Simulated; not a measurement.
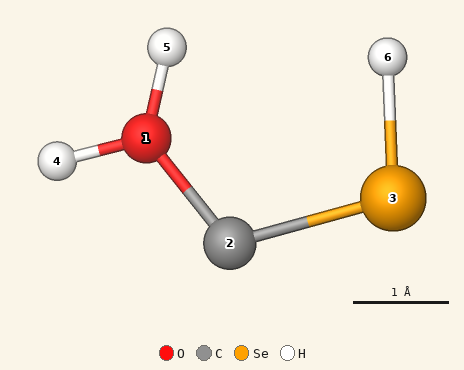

Fig. 1: The structure as given in the input (ball-and-stick view, seen on its broad side; atoms are numbered from 1 in the order of the input). Bond lengths as drawn: C–O 1.43 Å, C–Se 1.79 Å, H–O 0.98 Å and H–Se 1.49 Å.

**Run report: CH$_{3}$OSe (charge +1), single-point calculation**

CH$_{3}$OSe, charge +1, computed with RKS PBE-D4/def2-TZVPP.

The geometry comes from this level: PBE0-D4/def2-TZVP.

### Input
```yaml
crystal:
  periodic: [false, false, false]
  atoms:
    - {symbol: O, position_ang: [-0.987711, -0.275339, -0.015203]}
    - {symbol: C, position_ang: [0.300169, 0.056359, -0.539275]}
    - {symbol: Se, position_ang: [1.506587, 0.478168, 0.720188]}
    - {symbol: H, position_ang: [-1.655500, -0.507337, -0.686800]}
    - {symbol: H, position_ang: [-1.283480, -0.299761, 0.922737]}
    - {symbol: H, position_ang: [0.715361, 0.333797, 1.978768]}
basis:
  gaussian: {orbitals: def2-TZVPP}
total_charge: 1
hamiltonian: {xc: pbe, dispersion: d4}
```

Hardware: 2 threads of Arm Neoverse V1, 95 GiB of memory available, shared host.

Command:
```bash
dft run in.yaml --threads 2 --pin off --events-out ev --progress --plain --max-ram 4352MiB
```

### Output
```
Functional definition: PBE
  name "PBE"
  cite "Perdew, Burke & Ernzerhof, Phys. Rev. Lett. 77, 3865 (1996) doi:10.1103/PhysRevLett.77.3865"
  parent pbe
  parameter kappa = 0.804
  parameter beta = 0.06672455060314922
  exchange = pbe_x(kappa = kappa, mu = beta*pi^2/3)
  correlation = pbe_c(beta = beta)
895 factors; their error is unknown
mean field evaluation 1: about -68434.0725 eV, gradient 1.1e2 eV
mean field evaluation 2: about -68207.9480 eV, gradient 2.5e2 eV
mean field evaluation 4: about -68457.5378 eV, gradient 2.5e1 eV
mean field evaluation 8: about -68459.0707 eV, gradient 2.4e-1 eV
mean field evaluation 16: about -68459.0389 eV, gradient 9.8e-5 eV
mean field -68459.03890554 eV, -2515.8232765753 hartree, gradient 2.7e-5 eV, S^2 0.000000; 0 other end points of the search recorded, 0 dependent functions left out
reference -68459.03893804 eV, -2515.8232777697 hartree; 25, 25 occupied and 127, 127 virtual orbitals, 895 factors
Total energy: -68459.11944172 eV, -2515.8262362254 hartree
```

### Results in brief

| quantity | value |
| --- | --- |
| outcome | converged |
| total energy | −68459.1194 eV |
| mean-field energy | −68459.0389 eV |
| dispersion energy | −0.0805 eV |
| SCF solution under orbital rotations | stable |
| wall time | 1.8 s (CPU time 3.4 s) |
| peak memory | 0.15 GiB |
